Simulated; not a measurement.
# Run report: LuPt, single-point calculation

LuPt (P1, 8 atoms in the cell), computed with DFT PBE, scalar-relativistic, plane waves, PAW, no spin polarisation.

The structure derives from a Materials Project entry. Figures and captions count atoms from 1; the log counts them from 0 in places.

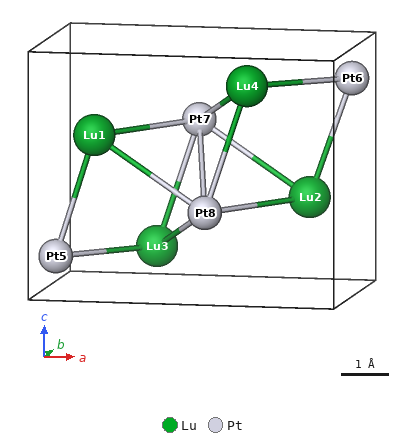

The structure as given in the input (ball-and-stick view of the cell of the calculation, seen slightly off an axis; atoms are numbered from 1 in the order of the input). Near neighbours in the crystal (not all of them lie inside the picture): Lu has 7 Pt at 2.80 to 3.00 Å; Pt has 7 Lu at 2.80 to 3.00 Å and 2 Pt at 2.82 to 2.89 Å.

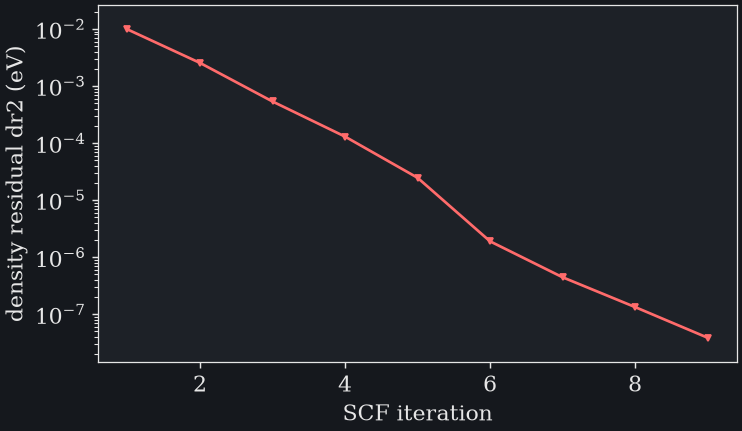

Convergence of the self-consistent field: density residual dr2 against the SCF iteration. The residual falls at every step.

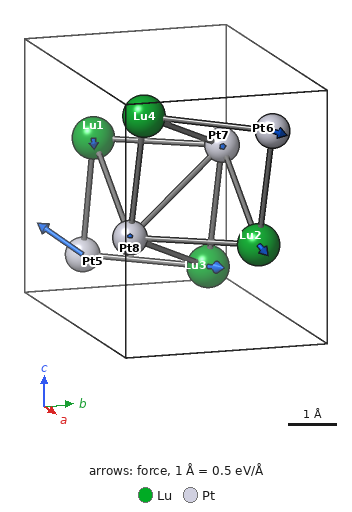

Forces on the atoms as blue arrows (ball-and-stick view of the cell of the calculation, seen slightly off an axis; atoms are numbered from 1 in the order of the input); the smallest are left out. The largest act on Pt5 (0.62 eV/Å); Lu3 (0.24 eV/Å). The geometry is not a stationary point of this energy.

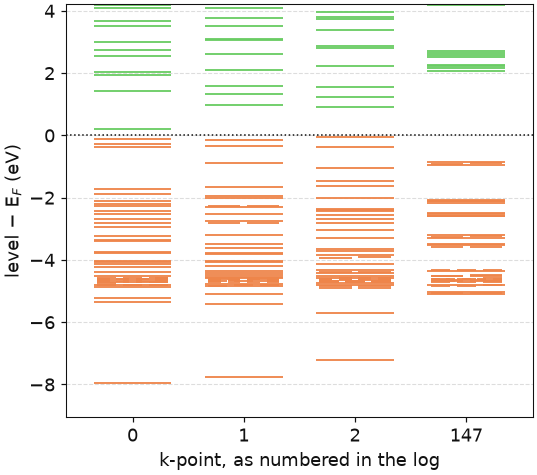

Kohn–Sham levels near the Fermi level (dotted) at the few k-points that the log prints; levels within 0.02 eV of each other stand side by side. The system is metallic on the full mesh.

The input that produced these results follows, with the program's output.

The input
```yaml
crystal:
  lattice:
    - [6.77033704, 0.0, 0.0]
    - [0.0, 4.44971655, 0.0]
    - [0.0, 0.0, 5.44025489]
  atoms:
    - { symbol: Lu, position: [0.18172347, 0.25, 0.64218191] }
    - { symbol: Lu, position: [0.81827653, 0.75, 0.35781809] }
    - { symbol: Lu, position: [0.31827653, 0.75, 0.14218191] }
    - { symbol: Lu, position: [0.68172347, 0.25, 0.85781809] }
    - { symbol: Pt, position: [0.0539831218, 0.2608384454, 0.1484233035] }
    - { symbol: Pt, position: [0.95664695, 0.75, 0.84239607] }
    - { symbol: Pt, position: [0.45664695, 0.75, 0.65760393] }
    - { symbol: Pt, position: [0.54335305, 0.25, 0.34239607] }
basis:
  ecutwfc: 420
  fft_grid_basis: typed
kpoints:
  mp_grid: { grid: [6, 8, 6] }
hamiltonian:
  xc: pbe
  pseudopotentials: { kind: paw }
scf:
  occupations: { method: gaussian, width: 0.05 }
output:
  forces: true
  stress: true
  eigenvalues: true
  bader: true
  write_density: true
  volumetric_format: npy
```

Launched with:
```bash
dft run input.yaml --threads 2 --pin off --max-ram 4096MiB --backend cpu --events-out ev --progress --plain --runs-dir out
```

Log
```
Engine: dft, aarch64-unknown-linux-gnu
Pseudopotentials: kind: paw
Pseudopotential: Lu, paw, valence charge 25, recommended cutoff 420 eV (normal), Lu.paw
Pseudopotential: Pt, paw, valence charge 18, recommended cutoff 420 eV (normal), Pt.paw
Functional definition: PBE
  parameter kappa = 0.804
  parameter beta = 0.06672455060314922
  exchange = pbe_x(kappa = kappa, mu = beta*pi^2/3)
  correlation = pbe_c(beta = beta)
Crystal: 8 atoms, lattice volume = 163.894 Å³
Basis set: ecut = 420 eV, 3211 PW (Γ), exchange–correlation on 96×60×80 points (8 copies of the dense FFT grid, shifted against one another)
Bands: 104, of which v1, the nominal top of the filled ones, is band 86 counted from 1 (85 counted from 0)
Symmetry: 1 space group operations
Space group: P1 (ITA 1), of the structure as read, at distance tolerance 5.5e-5 Å
k-points: 148 of 288 (time reversal used)
Non-local potential: Lu, projectors of the file, l = 0: 3, l = 1: 2, l = 2: 2, l = 3: 3
Non-local potential: Pt, projectors of the file, l = 0: 3, l = 1: 2, l = 2: 2, l = 3: 1
PAW form: soft (Blöchl's): semilocal exchange-correlation on the pseudo side does not see the compensation charge
PAW one-centre angular grid: Lu, 590 points (default); XC on 64 Gauss nodes
PAW one-centre angular grid: Pt, 590 points (default); XC on 64 Gauss nodes
Initial density: superposition of atomic densities (neutral atoms: chi_scale 0, normalization atom), corrected by the library's trained network
Initial wavefunctions: pseudopotential atomic-orbital guess
Functional: x = pbe(κ = 0.804, μ = 0.2195149727645171), c = pbe(β = 0.06672455060314922)
SCF iter   1: F=—  HF=-109031.786246 eV  |F-HF|=—  |Δ(HF+E_count)|=         —  Δρ=2.68e-3  dr2=9.82e-3  ethr=1.77e-3  ⟨swp⟩=5.1  Hψ=66074  notcnv=0  defer=40
preconditioner: auto → Kerker (q_TF=auto, 2.750 Å⁻¹)  [metal: Δε(μ)=0.003 eV  Ē_g=11.475 eV  σ=0.050 eV  W_gap=0.04  n_scr=54 (ndim 8)  ℏωp=33.3 eV  f_vac=0.000  D(μ)=5.19/eV (n_scr^D=38)]
SCF iter   2: F=—  HF=-109031.783659 eV  |F-HF|=—  |Δ(HF+E_count)|=   2.59e-3  Δρ=1.55e-3  dr2=2.54e-3  ethr=5.71e-6  ⟨swp⟩=3.2  Hψ=38570  notcnv=0  defer=1646
SCF iter   3: F=—  HF=-109031.784211 eV  |F-HF|=—  |Δ(HF+E_count)|=   5.52e-4  Δρ=5.45e-4  dr2=5.36e-4  ethr=1.48e-6  ⟨swp⟩=2.2  Hψ=25287  notcnv=0  defer=1646
SCF iter   4: F=—  HF=-109031.784327 eV  |F-HF|=—  |Δ(HF+E_count)|=   1.15e-4  Δρ=3.59e-4  dr2=1.30e-4  ethr=3.12e-7  ⟨swp⟩=3.0  Hψ=30958  notcnv=0  defer=1646
SCF iter   5: F=—  HF=-109031.784185 eV  |F-HF|=—  |Δ(HF+E_count)|=   1.42e-4  Δρ=1.41e-4  dr2=2.47e-5  ethr=7.53e-8  ⟨swp⟩=3.0  Hψ=33909  notcnv=0  defer=1646
SCF iter   6: F=—  HF=-109031.784202 eV  |F-HF|=—  |Δ(HF+E_count)|=   1.75e-5  Δρ=3.88e-5  dr2=1.90e-6  ethr=1.43e-8  ⟨swp⟩=2.0  Hψ=24134  notcnv=0  defer=1646
SCF iter   7: F=—  HF=-109031.784202 eV  |F-HF|=—  |Δ(HF+E_count)|=   6.12e-8  Δρ=1.72e-5  dr2=4.46e-7  ethr=1.11e-9  ⟨swp⟩=2.9  Hψ=28616  notcnv=0  defer=1646
SCF iter   8: F=—  HF=-109031.784202 eV  |F-HF|=—  |Δ(HF+E_count)|=   3.58e-8  Δρ=1.10e-5  dr2=1.34e-7  ethr=2.59e-10  ⟨swp⟩=3.2  Hψ=31498  notcnv=0  defer=1646
SCF iter   9: F=-109031.784202 eV  HF=-109031.784202 eV  |F-HF|=6.87e-9  |Δ(HF+E_count)|=   1.07e-7  Δρ=5.57e-6  dr2=3.89e-8  ethr=5.81e-11  ⟨swp⟩=13.4  Hψ=101689  notcnv=0
SCF 1 converged in 9 iterations: F = -109031.784202 eV  dr2 = 3.89e-8
  greatest PAW one-centre occupation: 1.000 electrons in one spin orbital (limit 2), on the Pt atom at site 5 (counted from 0), in its partial waves of l = 0
SCF converged after 9 iterations
Free energy (F): -109031.784202 eV
Harris-Foulkes:  -109031.784202 eV  (|F-HF|=6.87e-9)
Internal energy: -109031.777705 eV  (E = F + TS)
E sigma→0 (E₀):  -109031.780953 eV
Entropy (-TS):   -0.006498 eV (-0.812 meV/atom)
Fermi energy:    18.429772 eV
--- Per-component energies (eV) ---
  E_band       = -396.326889
  E_kinetic    = 4243.148492
  E_local      = -31950.088767  (includes V_loc(G=0)·N_el)
  E_nonlocal   = 3102.583762
  E_hartree    = 13109.345601
  E_xc         = -1929.260594
  E_vxc        = -2256.676027  (∫ρ·V_xc dr)
  E_paw        = -67316.299618  (= ΣΔE_a)
  E_vpaw       = 246.020645  (= ΣTr[D̂ρ^β])
  E_aug_tail   = 0.000930  (compensation charges beyond the density's cutoff)
  E_ewald      = -28291.207510
  E_smearing   = -0.006498  (= −TS)
  E_closure    = 0.000000  (closes the sum)
  Σ components = -109031.784202   (vs F -109031.784202, Δ=0.00e0)
--- Forces (eV/Å), atoms counted from 1 ---
  atom   1  Lu     0.00981420     0.00600433    -0.13232164
  atom   2  Lu     0.09618354     0.08182058    -0.11233476
  atom   3  Lu     0.20451572     0.12318155     0.01645237
  atom   4  Lu    -0.00290187    -0.00137937    -0.01000583
  atom   5  Pt    -0.38550259    -0.38259249     0.28926433
  atom   6  Pt     0.02221805     0.16463598    -0.05781897
  atom   7  Pt     0.05188585     0.00551760    -0.04429151
  atom   8  Pt     0.00378386     0.00280958     0.05106881
  max |Σ_I F_I| component: 1.28e-5 eV/Å
--- Stress (GPa, compression-positive) ---
        3.625616       0.023506      -0.103488
        0.023506       4.064916      -0.172972
       -0.103488      -0.172972       4.226382
  P = ⅓ Tr σ = 3.9723 GPa (39.723 kbar)
--- Band table (eV; the first three rows and the last of 148) ---
  k-point 0: bands = ["-79.8903", "-79.8799", "-79.8794", "-79.8717", "-37.4975", "-37.4439", "-37.4392", "-37.3863", "-34.1938", "-34.1776", "-34.1722", "-34.1620", "-34.1173", "-34.1025", "-34.0925", "-34.0841", "-34.0825", "-34.0797", "-34.0766", "-34.0664", "-8.3360", "-8.2810", "-8.2489", "-8.2423", "-8.2382", "-8.1806", "-8.1466", "-8.1307", "-8.0886", "-8.0663", "-8.0554", "-8.0536", "10.4656", "13.0891", "13.1888", "13.5695", "13.6089", "13.6129", "13.6206", "13.6349", "13.6930", "13.7078", "13.7098", "13.7161", "13.7318", "13.7467", "13.7495", "13.7638", "13.7647", "13.7745", "13.7785", "13.7854", "13.7964", "13.7991", "13.8011", "13.8013", "13.8214", "13.8252", "13.8280", "13.8396", "13.8468", "13.8496", "13.8546", "13.9266", "14.0248", "14.2013", "14.3033", "14.3461", "14.4005", "14.6460", "14.6878", "15.0332", "15.0598", "15.2087", "15.4944", "15.6170", "15.7374", "15.8992", "15.9978", "16.1667", "16.2338", "16.3184", "16.5299", "16.7015", "18.0498", "18.1608", "18.3049", "18.6398", "19.8457", "20.3743", "20.4567", "20.9693", "21.1726", "21.4106", "21.9378", "22.0866", "22.5196", "22.6061", "23.0064", "23.2882", "23.6226", "24.1606", "24.6264", "24.8444"]
  k-point 1: bands = ["-79.8903", "-79.8799", "-79.8794", "-79.8717", "-37.4976", "-37.4444", "-37.4392", "-37.3867", "-34.1937", "-34.1775", "-34.1719", "-34.1618", "-34.1167", "-34.1020", "-34.0925", "-34.0848", "-34.0828", "-34.0798", "-34.0755", "-34.0667", "-8.3390", "-8.2723", "-8.2522", "-8.2428", "-8.2239", "-8.1744", "-8.1434", "-8.1376", "-8.0993", "-8.0724", "-8.0641", "-8.0573", "10.6669", "13.0003", "13.3412", "13.5751", "13.6030", "13.6084", "13.6160", "13.6532", "13.7070", "13.7172", "13.7198", "13.7238", "13.7375", "13.7495", "13.7524", "13.7633", "13.7696", "13.7754", "13.7779", "13.7866", "13.7957", "13.7986", "13.8058", "13.8089", "13.8206", "13.8303", "13.8321", "13.8405", "13.8429", "13.8520", "13.8774", "13.9462", "14.0179", "14.0729", "14.2349", "14.3587", "14.3889", "14.6249", "14.6608", "14.8251", "14.9301", "15.2347", "15.6091", "15.6145", "15.6713", "15.9056", "16.1168", "16.1440", "16.1566", "16.4235", "16.4780", "16.7747", "17.5241", "18.0813", "18.2844", "19.4140", "19.7630", "20.0252", "20.5418", "21.0298", "21.4768", "21.5205", "21.9311", "22.1991", "22.5054", "22.6454", "22.8528", "23.0164", "23.6828", "24.3184", "24.3666", "24.8822"]
  k-point 2: bands = ["-79.8903", "-79.8799", "-79.8794", "-79.8717", "-37.4977", "-37.4453", "-37.4392", "-37.3873", "-34.1935", "-34.1774", "-34.1714", "-34.1612", "-34.1156", "-34.1011", "-34.0924", "-34.0862", "-34.0830", "-34.0799", "-34.0737", "-34.0674", "-8.3351", "-8.2827", "-8.2430", "-8.2273", "-8.1943", "-8.1594", "-8.1547", "-8.1527", "-8.1166", "-8.0876", "-8.0825", "-8.0635", "11.2286", "12.7153", "13.5352", "13.5398", "13.5826", "13.6025", "13.6086", "13.6895", "13.7144", "13.7273", "13.7288", "13.7368", "13.7445", "13.7529", "13.7592", "13.7656", "13.7733", "13.7806", "13.7862", "13.7919", "13.7968", "13.8016", "13.8039", "13.8116", "13.8136", "13.8285", "13.8374", "13.8391", "13.8428", "13.8552", "13.9016", "13.9971", "14.0243", "14.0391", "14.1025", "14.3112", "14.4999", "14.5198", "14.5708", "14.6981", "14.7665", "15.1233", "15.3816", "15.6171", "15.7449", "15.8641", "15.9939", "16.0274", "16.0598", "16.4312", "16.7944", "16.9723", "17.3862", "18.0538", "18.3860", "19.3541", "19.6504", "19.9884", "20.6705", "21.2413", "21.2828", "21.8050", "22.1573", "22.2349", "22.3905", "22.9177", "23.1166", "23.1782", "23.7284", "24.1249", "24.2594", "24.3316"]
  k-point 147: bands = ["-79.8889", "-79.8808", "-79.8781", "-79.8735", "-37.4977", "-37.4438", "-37.4415", "-37.3881", "-34.1942", "-34.1819", "-34.1752", "-34.1739", "-34.0998", "-34.0924", "-34.0859", "-34.0845", "-34.0828", "-34.0804", "-34.0760", "-34.0746", "-8.3143", "-8.3124", "-8.2858", "-8.2753", "-8.1853", "-8.1604", "-8.1500", "-8.1219", "-8.1147", "-8.1059", "-8.0675", "-8.0625", "13.3272", "13.3719", "13.3774", "13.4044", "13.5896", "13.5944", "13.6059", "13.6191", "13.7106", "13.7235", "13.7251", "13.7386", "13.7403", "13.7593", "13.7633", "13.7693", "13.7746", "13.7765", "13.7820", "13.7888", "13.8057", "13.8076", "13.8098", "13.8193", "13.8231", "13.8272", "13.8298", "13.8469", "13.9017", "13.9098", "13.9228", "13.9406", "14.0685", "14.0936", "14.0984", "14.1113", "14.8438", "14.8494", "14.8918", "14.9344", "15.1429", "15.1744", "15.1893", "15.2331", "15.8279", "15.8537", "15.9056", "15.9306", "16.2613", "16.3103", "16.3351", "16.3668", "17.4893", "17.5213", "17.5342", "17.5628", "20.5016", "20.5971", "20.6474", "20.6949", "20.9606", "21.0231", "21.0811", "21.1530", "22.6286", "22.6784", "22.7006", "22.7709", "24.2760", "24.2861", "24.2967", "24.3298"]
--- Bader charges: 8 sites ---
  site symbol  charge [e]  shift [e]
     0     Lu      1.5878     0.0001
     1     Lu      1.5911     0.0001
     2     Lu      1.5849     0.0001
     3     Lu      1.5907     0.0001
     4     Pt     -1.5862     0.0001
     5     Pt     -1.5923     0.0001
     6     Pt     -1.5829     0.0001
     7     Pt     -1.5932     0.0001
  estimated error of the sums over rays = 7.6e-4 e
```

Results in brief

```tsv
quantity	value
outcome	converged
space group (tolerance 0.01 Å)	P1 (1)
electrons treated	172
free energy	−109031.7842 eV
Fermi energy	18.430 eV
gap on the k-point mesh	none (metallic)
pressure	3.97 GPa
largest force (length of the vector)	0.615 eV/Å
hardware	2 threads of Arm Neoverse N1, 98 GiB of memory available, shared host
wall time	7.1 min (CPU time 14 min)
peak memory	1.7 GiB
```

Notes

Spin–orbit coupling is left out, which matters for Pt.
